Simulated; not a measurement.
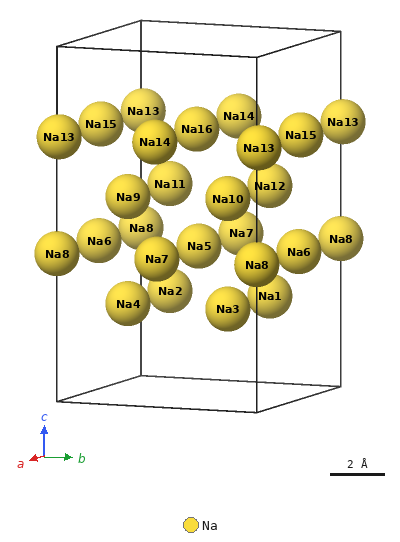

Fig. 1: The structure as given in the input (spheres-only view of the cell of the calculation, with the vacuum cut short, seen slightly off an axis; atoms are numbered from 1 in the order of the input).

## Single-point calculation of Na

The run: single-point calculation of Na (slab, 16 atoms in the cell). Method and program: DFT PBE+D3(BJ), scalar-relativistic, plane waves, PAW, no spin polarisation.

The structure derives from an entry of the Crystallography Open Database. It belongs to a series of runs on one base structure; here: the slab at its places in the relaxed adsorbed structure. Figures and captions count atoms from 1; the log counts them from 0 in places.

### The input
```yaml
crystal:
  lattice:
    - [8.155897354, 0.0, 0.0]
    - [0.0, 8.155897354, 0.0]
    - [0.0, 0.0, 24.1169230155]
  atoms:
    - { symbol: Na, position: [0.25, 0.75, 0.3317172756] }
    - { symbol: Na, position: [0.25, 0.25, 0.3317172756] }
    - { symbol: Na, position: [0.75, 0.75, 0.3317172756] }
    - { symbol: Na, position: [0.75, 0.25, 0.3317172756] }
    - { symbol: Na, position: [0.5, 0.5, 0.4162626522] }
    - { symbol: Na, position: [0.5, 0.0, 0.4162626522] }
    - { symbol: Na, position: [0.0, 0.5, 0.4162626522] }
    - { symbol: Na, position: [0.0, 0.0, 0.4162626522] }
    - { symbol: Na, position: [0.7495903835, 0.2498613257, 0.5001137313] }
    - { symbol: Na, position: [0.7497713255, 0.7500254482, 0.5056072504] }
    - { symbol: Na, position: [0.250292552, 0.2500110714, 0.5001098881] }
    - { symbol: Na, position: [0.2502632301, 0.7499537198, 0.5056186201] }
    - { symbol: Na, position: [0.0007757435, 0.0114288809, 0.6003130219] }
    - { symbol: Na, position: [-0.0002109844, 0.4893908747, 0.6001307361] }
    - { symbol: Na, position: [0.4997806578, 0.0098687734, 0.599970106] }
    - { symbol: Na, position: [0.4999224147, 0.4893924208, 0.6000543092] }
basis:
  ecutwfc: 420
kpoints:
  mp_grid: { grid: [3, 3, 1] }
hamiltonian:
  xc: pbe
  dispersion: d3bj
scf:
  occupations: { method: gaussian, width: 0.1 }
output:
  forces: true
  eigenvalues: true
  write_density: true
  volumetric_format: npy
efield:
  axis: 3
  dipole_correction: true
  ramp_width: 0.04
```

Run on 4 threads of Intel Xeon (Sapphire Rapids), 16 GiB of memory available, shared host.

Launch command:
```bash
dft run input.yaml --threads 4 --pin off --max-ram 12288MiB --backend cpu --events-out ev --progress --plain --runs-dir out
```

### The program's output
```
Engine: dft, x86_64-unknown-linux-gnu
Pseudopotentials: kind: paw
Pseudopotential: Na, paw, valence charge 9, recommended cutoff 420 eV (normal), Na.paw
Functional definition: PBE
  parameter kappa = 0.804
  parameter beta = 0.06672455060314922
  exchange = pbe_x(kappa = kappa, mu = beta*pi^2/3)
  correlation = pbe_c(beta = beta)
Crystal: 16 atoms, lattice volume = 1604.225 Å³
Basis set: ecut = 420 eV, 31481 PW (Γ), exchange–correlation on 120×120×324 points (8 copies of the dense FFT grid, shifted against one another)
Bands: 88, of which v1, the nominal top of the filled ones, is band 72 counted from 1 (71 counted from 0)
Symmetry: 1 space group operations
Space group: P1 (ITA 1), of the structure as read, at distance tolerance 1.2e-4 Å
k-points: 5 of 9 (time reversal used)
Non-local potential: Na, projectors of the file, l = 0: 3, l = 1: 2, l = 2: 1
PAW form: soft (Blöchl's): semilocal exchange-correlation on the pseudo side does not see the compensation charge
PAW one-centre angular grid: Na, 110 points (default); XC on 64 Gauss nodes
Initial density: superposition of atomic densities (neutral atoms: chi_scale 0, normalization atom), corrected by the library's trained network
Initial wavefunctions: pseudopotential atomic-orbital guess
Functional: x = pbe(κ = 0.804, μ = 0.2195149727645171), c = pbe(β = 0.06672455060314922)
SCF iter   1: F=—  HF=-23782.698699 eV  |F-HF|=—  |Δ(HF+E_count)|=         —  Δρ=5.89e-4  dr2=1.08e-1  ethr=1.77e-3  p=-0.047 e·Å  D=-5.25e-3 V/Å  ΔV_dip=0.13 eV  dr2_dipole=3.45e-2  V_vac-E_F(+/−)=2.51/2.39 eV  ⟨swp⟩=12.6  Hψ=2428  notcnv=0
efield: sawtooth ramp at fractional position 0.9460 (placed from the atoms, in the widest stretch of the axis that holds none; the zero of the levels goes with the place), width 0.0400; the density the first Hamiltonian is built on has a dipole p = -0.047 e·Å; the dipole correction subtracts the counter field D = -5.25e-3 V/Å, which shifts the + side's vacuum level by +0.13 eV against the − side's; the planar-averaged density in the ramp window peaks in size at 2.0e-6 e/Å³
preconditioner: auto → LDOS  [insulator: Δε(μ)=0.237 eV  Ē_g=2.757 eV  σ=0.100 eV  W_gap=0.84  n_scr=178 (ndim 8)  ℏωp=3.7 eV  f_vac=0.567  D(μ)=6.38/eV (n_scr^D=18)  ε∞_Penn≈2.8  β→1.0]
SCF iter   2: F=—  HF=-23782.693960 eV  |F-HF|=—  |Δ(HF+E_count)|=   4.74e-3  Δρ=2.96e-4  dr2=2.62e-2  ethr=7.51e-5  p=0.037 e·Å  D=4.16e-3 V/Å  ΔV_dip=-0.10 eV  dr2_dipole=1.33e-2  V_vac-E_F(+/−)=2.63/2.73 eV  ⟨swp⟩=2.0  Hψ=546  notcnv=0  defer=22
SCF iter   3: F=—  HF=-23782.692322 eV  |F-HF|=—  |Δ(HF+E_count)|=   1.64e-3  Δρ=9.76e-5  dr2=2.20e-3  ethr=1.82e-5  p=-0.009 e·Å  D=-9.68e-4 V/Å  ΔV_dip=0.02 eV  dr2_dipole=1.32e-3  V_vac-E_F(+/−)=2.66/2.64 eV  ⟨swp⟩=2.0  Hψ=425  notcnv=0  defer=22
SCF iter   4: F=—  HF=-23782.692305 eV  |F-HF|=—  |Δ(HF+E_count)|=   1.75e-5  Δρ=3.75e-5  dr2=2.21e-4  ethr=1.53e-6  p=0.005 e·Å  D=5.60e-4 V/Å  ΔV_dip=-0.01 eV  dr2_dipole=3.72e-5  V_vac-E_F(+/−)=2.64/2.65 eV  ⟨swp⟩=2.0  Hψ=436  notcnv=0  defer=22
SCF iter   5: F=—  HF=-23782.692290 eV  |F-HF|=—  |Δ(HF+E_count)|=   1.46e-5  Δρ=1.27e-5  dr2=7.05e-6  ethr=1.53e-7  p=0.003 e·Å  D=3.24e-4 V/Å  ΔV_dip=-0.01 eV  dr2_dipole=2.63e-7  V_vac-E_F(+/−)=2.65/2.66 eV  ⟨swp⟩=2.0  Hψ=435  notcnv=0  defer=22
SCF iter   6: F=—  HF=-23782.692378 eV  |F-HF|=—  |Δ(HF+E_count)|=   8.78e-5  Δρ=5.64e-6  dr2=6.36e-7  ethr=4.90e-9  p=0.003 e·Å  D=3.07e-4 V/Å  ΔV_dip=-0.01 eV  dr2_dipole=6.92e-8  V_vac-E_F(+/−)=2.65/2.66 eV  ⟨swp⟩=2.2  Hψ=679  notcnv=0  defer=22
SCF iter   7: F=-23782.692378 eV  HF=-23782.692378 eV  |F-HF|=2.61e-8  |Δ(HF+E_count)|=   8.55e-8  Δρ=1.13e-6  dr2=4.86e-8  ethr=6.94e-11  p=0.003 e·Å  D=2.98e-4 V/Å  ΔV_dip=-0.01 eV  dr2_dipole=2.02e-10  V_vac-E_F(+/−)=2.65/2.66 eV  ⟨swp⟩=24.6  Hψ=2593  notcnv=0
SCF 1 converged in 7 iterations: F = -23782.692378 eV  dr2 = 4.86e-8
  greatest PAW one-centre occupation: 0.999 electrons in one spin orbital (limit 2), on the Na atom at site 2 (counted from 0), in its partial waves of l = 0
```

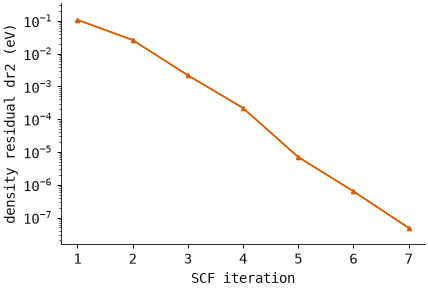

Fig. 2: Convergence of the self-consistent field: density residual dr2 against the SCF iteration. The residual falls at every step.

```
SCF converged after 7 iterations
Free energy (F): -23782.692378 eV
Harris-Foulkes:  -23782.692378 eV  (|F-HF|=2.61e-8)
Internal energy: -23782.660376 eV  (E = F + TS)
E sigma→0 (E₀):  -23782.676377 eV
Entropy (-TS):   -0.032002 eV (-2.000 meV/atom)
Fermi energy:    -0.916629 eV
Dipole field:    D = 0.000292 V/Å  (p = 0.002586 e·Å, saw-weighted, corrected)
Work function:   Φ+ = 2.6494 eV   Φ− = 2.6565 eV
Levels:          The Fermi level and band energies are counted from a zero that moves with the ramp; work functions are not
--- Per-component energies (eV) ---
  E_band       = -4276.969815
  E_kinetic    = 1920.486971
  E_local      = -71264.153047  (includes V_loc(G=0)·N_el)
  E_nonlocal   = 1841.348335
  E_hartree    = 32324.696952
  E_xc         = -610.981987
  E_vxc        = -784.924205  (∫ρ·V_xc dr)
  E_paw        = -4210.748677  (= ΣΔE_a)
  E_vpaw       = -639.155467  (= ΣTr[D̂ρ^β])
  E_aug_tail   = -0.000468  (compensation charges beyond the density's cutoff)
  E_efield     = 0.000000  (sawtooth field / dipole correction)
  E_vefield    = 0.003318  (∫n·V_field dr)
  E_ewald      = 16218.506390
  E_disp       = -1.814845  (pairwise vdW)
  E_smearing   = -0.032002  (= −TS)
  E_closure    = 0.000000  (closes the sum)
  Σ components = -23782.692378   (vs F -23782.692378, Δ=0.00e0)
--- Forces (eV/Å), atoms counted from 1 ---
  atom   1  Na     0.00029002     0.00010936    -0.06465398
  atom   2  Na     0.00000952    -0.00011351    -0.06859831
  atom   3  Na    -0.00029617    -0.00008999    -0.06469777
  atom   4  Na    -0.00000225     0.00009533    -0.06861172
  atom   5  Na     0.00008675     0.02491666     0.05075279
  atom   6  Na    -0.00039440    -0.02513702     0.05051784
  atom   7  Na    -0.00021341     0.02419982     0.05291497
  atom   8  Na     0.00024478    -0.02444603     0.05270569
  atom   9  Na     0.00298307     0.00019213     0.09493536
  atom  10  Na     0.00311430     0.00047715     0.04260733
  atom  11  Na    -0.00210038     0.00024178     0.09392575
  atom  12  Na    -0.00300480    -0.00001425     0.04140555
  atom  13  Na    -0.00244206    -0.02239656    -0.05604096
  atom  14  Na     0.00049899     0.02094892    -0.05429100
  atom  15  Na     0.00144037    -0.01761557    -0.05091070
  atom  16  Na    -0.00021422     0.01863178    -0.05196798
  max |Σ_I F_I| component: 7.15e-6 eV/Å
--- Band table (eV; the first three rows and the last of 5) ---
  k-point 0: bands = ["-54.4006", "-54.3993", "-54.3989", "-54.3981", "-54.3475", "-54.3473", "-54.3436", "-54.3435", "-54.0393", "-54.0389", "-54.0193", "-54.0189", "-54.0046", "-54.0043", "-54.0037", "-54.0034", "-26.3272", "-26.3259", "-26.3254", "-26.3244", "-26.3186", "-26.3174", "-26.3169", "-26.3165", "-26.3106", "-26.3100", "-26.3093", "-26.3091", "-26.2757", "-26.2750", "-26.2714", "-26.2706", "-26.2671", "-26.2661", "-26.2653", "-26.2635", "-26.2596", "-26.2578", "-26.2570", "-26.2561", "-25.9657", "-25.9633", "-25.9628", "-25.9620", "-25.9618", "-25.9566", "-25.9511", "-25.9468", "-25.9454", "-25.9438", "-25.9428", "-25.9390", "-25.9277", "-25.9264", "-25.9249", "-25.9234", "-25.9233", "-25.9232", "-25.9228", "-25.9217", "-25.9214", "-25.9214", "-25.9190", "-25.9189", "-4.0673", "-3.0797", "-1.8074", "-1.8073", "-1.7775", "-1.7763", "-1.7202", "-0.8317", "-0.8306", "-0.8156", "-0.8142", "-0.3343", "0.1498", "0.1501", "0.4922", "0.4949", "0.5273", "0.5286", "0.6625", "0.7283", "0.8646", "1.0819", "1.0820", "1.6517"]
  k-point 1: bands = ["-54.4006", "-54.3993", "-54.3989", "-54.3981", "-54.3475", "-54.3473", "-54.3436", "-54.3435", "-54.0393", "-54.0389", "-54.0193", "-54.0189", "-54.0046", "-54.0043", "-54.0037", "-54.0034", "-26.3271", "-26.3259", "-26.3253", "-26.3245", "-26.3172", "-26.3172", "-26.3166", "-26.3155", "-26.3120", "-26.3106", "-26.3099", "-26.3095", "-26.2757", "-26.2750", "-26.2714", "-26.2707", "-26.2670", "-26.2645", "-26.2638", "-26.2635", "-26.2596", "-26.2594", "-26.2586", "-26.2561", "-25.9656", "-25.9632", "-25.9621", "-25.9620", "-25.9609", "-25.9566", "-25.9508", "-25.9469", "-25.9463", "-25.9443", "-25.9437", "-25.9391", "-25.9275", "-25.9258", "-25.9250", "-25.9238", "-25.9232", "-25.9231", "-25.9230", "-25.9220", "-25.9211", "-25.9205", "-25.9198", "-25.9192", "-3.8095", "-3.0426", "-2.8252", "-2.0676", "-1.5610", "-1.5313", "-1.4691", "-0.8307", "-0.8023", "-0.7244", "-0.5878", "-0.5730", "-0.1051", "-0.0833", "0.1308", "0.1467", "0.6623", "0.7352", "0.7715", "0.8799", "1.1067", "1.4503", "1.4803", "1.8697"]
  k-point 2: bands = ["-54.4006", "-54.3993", "-54.3989", "-54.3981", "-54.3474", "-54.3473", "-54.3436", "-54.3435", "-54.0392", "-54.0389", "-54.0192", "-54.0189", "-54.0046", "-54.0043", "-54.0037", "-54.0034", "-26.3271", "-26.3258", "-26.3255", "-26.3244", "-26.3185", "-26.3170", "-26.3157", "-26.3148", "-26.3117", "-26.3110", "-26.3105", "-26.3092", "-26.2756", "-26.2752", "-26.2712", "-26.2708", "-26.2659", "-26.2655", "-26.2652", "-26.2617", "-26.2615", "-26.2580", "-26.2576", "-26.2572", "-25.9638", "-25.9630", "-25.9625", "-25.9620", "-25.9620", "-25.9589", "-25.9491", "-25.9469", "-25.9447", "-25.9436", "-25.9434", "-25.9414", "-25.9274", "-25.9259", "-25.9252", "-25.9249", "-25.9227", "-25.9225", "-25.9223", "-25.9217", "-25.9214", "-25.9205", "-25.9203", "-25.9191", "-3.8093", "-3.0430", "-2.8251", "-2.0684", "-1.5607", "-1.5300", "-1.4699", "-0.8309", "-0.8021", "-0.7264", "-0.5869", "-0.5711", "-0.0962", "-0.0928", "0.1315", "0.1466", "0.6605", "0.7377", "0.7716", "0.8795", "1.1061", "1.4492", "1.4803", "1.8692"]
  k-point 4: bands = ["-54.4006", "-54.3993", "-54.3989", "-54.3981", "-54.3474", "-54.3473", "-54.3436", "-54.3435", "-54.0392", "-54.0389", "-54.0192", "-54.0189", "-54.0046", "-54.0043", "-54.0037", "-54.0034", "-26.3271", "-26.3258", "-26.3254", "-26.3245", "-26.3171", "-26.3156", "-26.3155", "-26.3149", "-26.3119", "-26.3116", "-26.3111", "-26.3106", "-26.2755", "-26.2752", "-26.2712", "-26.2709", "-26.2652", "-26.2644", "-26.2640", "-26.2617", "-26.2615", "-26.2592", "-26.2588", "-26.2580", "-25.9637", "-25.9629", "-25.9619", "-25.9617", "-25.9610", "-25.9588", "-25.9488", "-25.9466", "-25.9459", "-25.9447", "-25.9437", "-25.9416", "-25.9272", "-25.9257", "-25.9250", "-25.9247", "-25.9233", "-25.9227", "-25.9224", "-25.9216", "-25.9210", "-25.9204", "-25.9202", "-25.9196", "-3.5528", "-2.7905", "-2.7895", "-2.5717", "-2.0384", "-1.8192", "-1.8165", "-1.2198", "-1.0743", "-0.4803", "-0.4780", "0.1301", "0.1353", "0.1542", "0.2510", "0.6077", "0.8960", "0.8993", "1.1084", "1.1112", "1.1322", "1.3479", "1.5447", "1.7198"]
```

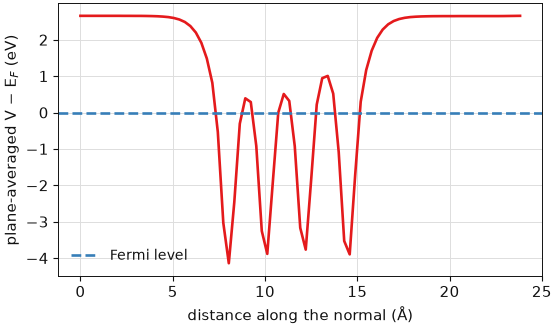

Fig. 3: Plane average of the electrostatic potential energy of an electron across the cell, from the Fermi level. The vacuum level lies 2.65 eV above the Fermi level.

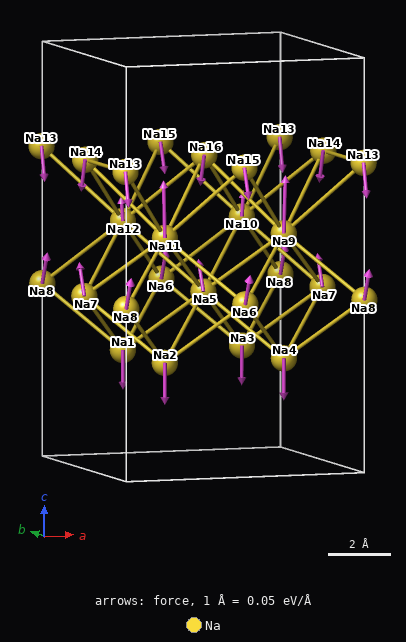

Fig. 4: Forces on the atoms as pink arrows (ball-and-stick view of the cell of the calculation, with the vacuum cut short, seen slightly off an axis; atoms are numbered from 1 in the order of the input). The largest act on Na9, Na11 (0.09 eV/Å); Na2, Na4 (0.07 eV/Å); Na1, Na3, Na13 (0.06 eV/Å); Na5, Na6, Na7, Na8, Na14, Na16 (0.06 eV/Å), among others. The geometry is not a stationary point of this energy.

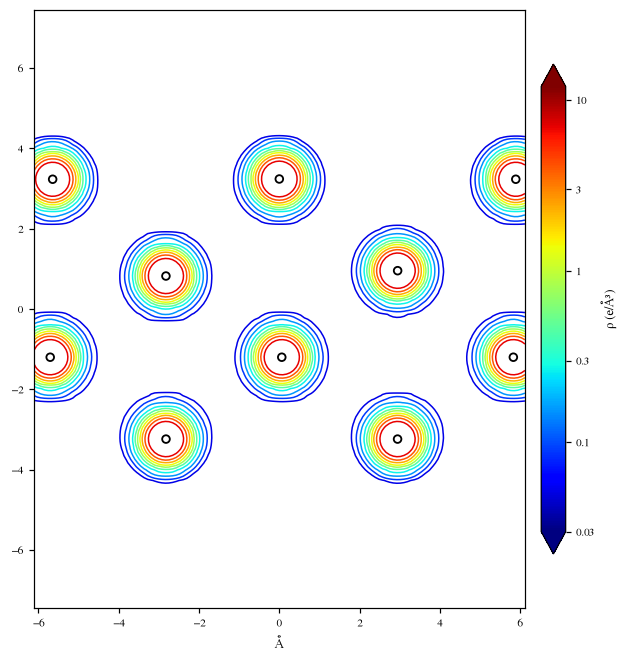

Fig. 5: Valence electron density on the (110) plane of the calculation cell, a cut from vacuum to vacuum. Circles mark the nuclei in the plane (Na). Na–Na (3.53 Å): the density is about 0.04 e/Å³ at the midpoint. Na–Na (3.60 Å): ρ is about 0.03 e/Å³ halfway. Na–Na (3.72 Å): ρ at the midpoint is about 0.03 e/Å³. The density dies away to nearly zero in the vacuum. Core electrons are frozen (PAW), so the fields are smoothed inside the atomic spheres.

### Summary

| quantity | value |
| --- | --- |
| outcome | converged |
| electrons treated | 144 |
| free energy | −23782.6924 eV |
| work function, top face | 2.65 eV |
| work function, bottom face | 2.66 eV |
| Fermi energy | −0.917 eV |
| gap on the k-point mesh | none (metallic) |
| work function (upper face) | 2.65 eV |
| largest force (length of the vector) | 0.095 eV/Å |
| wall time | 11 s (CPU time 39 s) |
| peak memory | 2.7 GiB |
